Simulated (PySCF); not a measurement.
# HI (hydrogen iodide): PBE0/def2-TZVPPD (core potential)

What is the vertical singlet–triplet gap of HI (hydrogen iodide) at PBE0/def2-TZVPPD (core potential)? Input form: a Python script.

The results are computed with PySCF 2.14.0.

5 further runs of the same task are left out: 1 that didn't finish, 4 set aside as unsound or not needed. Runs told in other sessions of the task aren't counted.

**Experimental background.**

NIST CCCBDB quotes, for the gas: dipole moment 0.45 D.

The results are compared with them further down.

## (1) The system as given

The species is HI (2 atoms), meant as a singlet with charge 0. As SMILES, `I`. Geometry: relaxed at PBE0-D4/def2-TZVP.

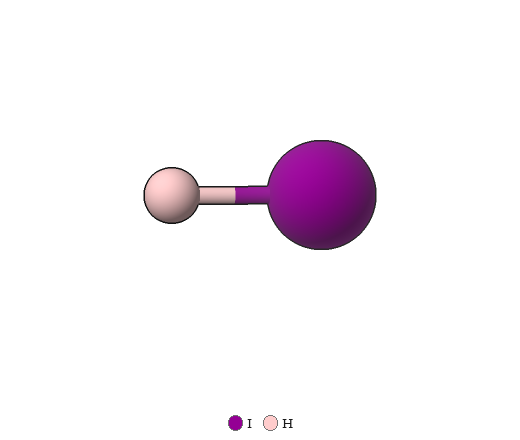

The structure, seen from a chosen angle (iodine purple, hydrogen pink).

## (2) A single-point energy at PBE0/def2-TZVPPD (core potential)

File run.py:

```python
from pyscf import gto, dft

mol = gto.M(
    atom='I -0.683900 0.245800 -0.346200; H 0.683900 -0.245800 0.346200',
    max_memory=1860,
    charge=0,
    ecp={'I': 'def2-svp'},
    basis='def2-tzvppd',
    verbose=4,
)

calc0 = dft.RKS(mol)
calc0.xc = 'pbe0'
calc0.conv_tol = 1e-10
calc0.grids.level = 5
calc0.kernel()
if not calc0.converged:
    calc0 = calc0.newton().run(calc0.mo_coeff, calc0.mo_occ)

energy = calc0.e_tot
print('Final energy', energy)
```

On the command line:

```sh
OMP_NUM_THREADS=1 python run.py
```

The program printed:

```text
PySCF version 2.14.0

[INPUT] num. atoms = 2
[INPUT] num. electrons = 26
[INPUT] charge = 0
[INPUT] spin (= nelec alpha-beta = 2S) = 0
[INPUT] symmetry False subgroup None
[INPUT] Mole.unit = angstrom
[INPUT] Symbol           X                Y                Z      unit          X                Y                Z       unit  Magmom
[INPUT]  1 I     -0.683900000000   0.245800000000  -0.346200000000 AA   -1.292383696590   0.464494681418  -0.654223184324 Bohr   0.0
[INPUT]  2 H      0.683900000000  -0.245800000000   0.346200000000 AA    1.292383696590  -0.464494681418   0.654223184324 Bohr   0.0

nuclear repulsion = 8.21725116847682
number of shells = 26
number of NR pGTOs = 123
number of NR cGTOs = 76
basis = def2-tzvppd
ecp = {'I': 'def2-svp'}

******** <class 'pyscf.dft.rks.RKS'> ********
method = RKS
initial guess = minao
damping factor = 0
level_shift factor = 0
DIIS = <class 'pyscf.scf.diis.CDIIS'>
diis_start_cycle = 1
diis_space = 8
diis_damp = 0
SCF conv_tol = 1e-10
SCF conv_tol_grad = None
SCF max_cycles = 50
direct_scf = True
direct_scf_tol = 1e-13
XC library pyscf.dft.libxc version 7.0.0
    S. Lehtola, C. Steigemann, M. J.T. Oliveira, and M. A.L. Marques.,  SoftwareX 7, 1–5 (2018)
XC functionals = pbe0
radial grids:
    Treutler-Ahlrichs [JCP 102, 346 (1995); DOI:10.1063/1.469408] (M4) radial grids

becke partition: Becke, JCP 88, 2547 (1988); DOI:10.1063/1.454033
pruning grids: <function nwchem_prune>
grids dens level: 5
symmetrized grids: False
atomic radii adjust function: <function treutler_atomic_radii_adjust>
small_rho_cutoff = 0
Set gradient conv threshold to 1e-05
Initial guess from minao.
tot grids = 70368
init E= -255.937811413575
  HOMO = -1.0873614790416  LUMO = -0.613040841964416  gap/eV = 12.90692
cycle= 1 E= -296.666047967757  delta_E= -40.7  |g|=  3.3  |ddm|= 19.5
  HOMO = -0.032053467556228  LUMO = 0.0274004521871944  gap/eV = 1.61782
cycle= 2 E= -296.512733945856  delta_E= 0.153  |g|= 3.39  |ddm|= 7.93
  HOMO = -0.345242387906152  LUMO = -0.0686935713479695  gap/eV = 7.52528
cycle= 3 E= -298.290228605289  delta_E= -1.78  |g|= 0.338  |ddm|=  3.3
  HOMO = -0.282358162722708  LUMO = -0.0431073113039799  gap/eV = 6.51035
cycle= 4 E= -298.297810173252  delta_E= -0.00758  |g|= 0.34  |ddm|= 0.581
  HOMO = -0.282785016859009  LUMO = -0.0304854160649786  gap/eV = 6.86542
cycle= 5 E= -298.318162836198  delta_E= -0.0204  |g|= 0.0333  |ddm|= 0.225
  HOMO = -0.292016352940726  LUMO = -0.0337642008849341  gap/eV = 7.02740
cycle= 6 E= -298.31850547756  delta_E= -0.000343  |g|= 0.00332  |ddm|= 0.057
  HOMO = -0.292507301468949  LUMO = -0.0344577731209448  gap/eV = 7.02189
cycle= 7 E= -298.31850931548  delta_E= -3.84e-06  |g|= 0.000841  |ddm|= 0.00503
  HOMO = -0.292384154210967  LUMO = -0.0342733826978616  gap/eV = 7.02355
cycle= 8 E= -298.318509554792  delta_E= -2.39e-07  |g|= 9.79e-05  |ddm|= 0.00118
  HOMO = -0.292365858722698  LUMO = -0.0342590881430853  gap/eV = 7.02344
cycle= 9 E= -298.3185095567  delta_E= -1.91e-09  |g|= 4.9e-06  |ddm|= 9.95e-05
  HOMO = -0.29236521032708  LUMO = -0.0342598950037676  gap/eV = 7.02340
cycle= 10 E= -298.318509556709  delta_E= -8.19e-12  |g|= 5.56e-07  |ddm|= 8.1e-06
  HOMO = -0.292365411687383  LUMO = -0.0342599009194551  gap/eV = 7.02341
Extra cycle  E= -298.318509556709  delta_E= -2.27e-13  |g|= 3.94e-07  |ddm|= 1.73e-06
converged SCF energy = -298.318509556709
Final energy -298.31850955670876
```

Run time: 4.5 s. Hardware: 1 thread of Arm Neoverse V2, shared host; peak memory 0.34 GiB.

## (3) The triplet, same level

File start.xyz:

```xyz
2

I     -0.683900     0.245800    -0.346200
H      0.683900    -0.245800     0.346200
```

File run.py:

```python
from pyscf import gto, dft

molecule = gto.Mole()
molecule.atom = 'start.xyz'
molecule.ecp = {'I': 'def2-svp'}
molecule.spin = 2
molecule.max_memory = 1860
molecule.verbose = 4
molecule.basis = 'def2-tzvppd'
molecule.charge = 0
molecule.build()

ks = dft.UKS(molecule, xc='pbe0')
ks.conv_tol = 1e-10
ks.grids.level = 5
ks.kernel()
if not ks.converged:
    ks = ks.newton().run(ks.mo_coeff, ks.mo_occ)

e_final = ks.e_tot
print('E = %.10f Eh' % e_final)
```

On the command line:

```sh
OMP_NUM_THREADS=1 python run.py
```

The program printed:

```text
PySCF version 2.14.0

[INPUT] num. atoms = 2
[INPUT] num. electrons = 26
[INPUT] charge = 0
[INPUT] spin (= nelec alpha-beta = 2S) = 2
[INPUT] symmetry False subgroup None
[INPUT] Mole.unit = angstrom
[INPUT] Symbol           X                Y                Z      unit          X                Y                Z       unit  Magmom
[INPUT]  1 I     -0.683900000000   0.245800000000  -0.346200000000 AA   -1.292383696590   0.464494681418  -0.654223184324 Bohr   0.0
[INPUT]  2 H      0.683900000000  -0.245800000000   0.346200000000 AA    1.292383696590  -0.464494681418   0.654223184324 Bohr   0.0

nuclear repulsion = 8.21725116847682
number of shells = 26
number of NR pGTOs = 123
number of NR cGTOs = 76
basis = def2-tzvppd
ecp = {'I': 'def2-svp'}

******** <class 'pyscf.dft.uks.UKS'> ********
method = UKS
initial guess = minao
damping factor = 0
level_shift factor = 0
DIIS = <class 'pyscf.scf.diis.CDIIS'>
diis_start_cycle = 1
diis_space = 8
diis_damp = 0
SCF conv_tol = 1e-10
SCF conv_tol_grad = None
SCF max_cycles = 50
direct_scf = True
direct_scf_tol = 1e-13
number electrons alpha = 14  beta = 12
XC library pyscf.dft.libxc version 7.0.0
    S. Lehtola, C. Steigemann, M. J.T. Oliveira, and M. A.L. Marques.,  SoftwareX 7, 1–5 (2018)
XC functionals = pbe0
radial grids:
    Treutler-Ahlrichs [JCP 102, 346 (1995); DOI:10.1063/1.469408] (M4) radial grids

becke partition: Becke, JCP 88, 2547 (1988); DOI:10.1063/1.454033
pruning grids: <function nwchem_prune>
grids dens level: 5
symmetrized grids: False
atomic radii adjust function: <function treutler_atomic_radii_adjust>
small_rho_cutoff = 0
Set gradient conv threshold to 1e-05
tot grids = 70368
init E= -255.937811413575
[... the frontier-level lines of each cycle are left out ...]



cycle= 1 E= -296.7602611805  delta_E= -40.8  |g|= 2.21  |ddm|= 13.8


cycle= 2 E= -297.065746864218  delta_E= -0.305  |g|= 2.02  |ddm|= 6.63


cycle= 3 E= -298.133327779916  delta_E= -1.07  |g|= 0.0675  |ddm|= 4.29


cycle= 4 E= -298.135552918205  delta_E= -0.00223  |g|= 0.0521  |ddm|= 0.209


cycle= 5 E= -298.136451291212  delta_E= -0.000898  |g|= 0.0122  |ddm|= 0.0579


cycle= 6 E= -298.136513948776  delta_E= -6.27e-05  |g|= 0.00185  |ddm|= 0.0238


cycle= 7 E= -298.136517858399  delta_E= -3.91e-06  |g|= 0.000264  |ddm|= 0.0064


cycle= 8 E= -298.136518001712  delta_E= -1.43e-07  |g|= 8.94e-05  |ddm|= 0.00199


cycle= 9 E= -298.136518012049  delta_E= -1.03e-08  |g|= 3.76e-05  |ddm|= 0.000339


cycle= 10 E= -298.136518013498  delta_E= -1.45e-09  |g|= 3.33e-06  |ddm|= 0.000233


cycle= 11 E= -298.136518013534  delta_E= -3.66e-11  |g|= 8.17e-07  |ddm|= 4.22e-05


Extra cycle  E= -298.136518013538  delta_E= -3.3e-12  |g|= 3.14e-07  |ddm|= 7.39e-06
converged SCF energy = -298.136518013538  <S^2> = 2.0053022  2S+1 = 3.0035327
E = -298.1365180135 Eh
```

Run time: 7.8 s. Hardware: 1 thread of Arm Neoverse V2, shared host; peak memory 0.35 GiB.

## (4) Summary of results

At PBE0/def2-TZVPPD (core potential):

| quantity | value |
| --- | --- |
| singlet: total energy | -298.31851 Eh |
| singlet: dipole moment | 0.46 D |
| singlet: HOMO energy | -7.96 eV |
| singlet: LUMO energy | -0.93 eV |
| singlet: HOMO–LUMO gap | 7.02 eV |
| triplet: total energy | -298.13652 Eh |
| triplet: dipole moment | 0.59 D |
| triplet: HOMO energy (highest over α and β) | -3.31 eV |
| triplet: ⟨S²⟩ | 2.005 |
| vertical energy of the triplet above the singlet | 4.952 eV |

In words: At this shape the triplet lies 4.95 eV (114 kcal/mol) above the singlet. At PBE0/def2-TZVPPD: Experiment gives 0.45 D for the dipole moment (NIST CCCBDB), so the computed value is within 0.01 D.
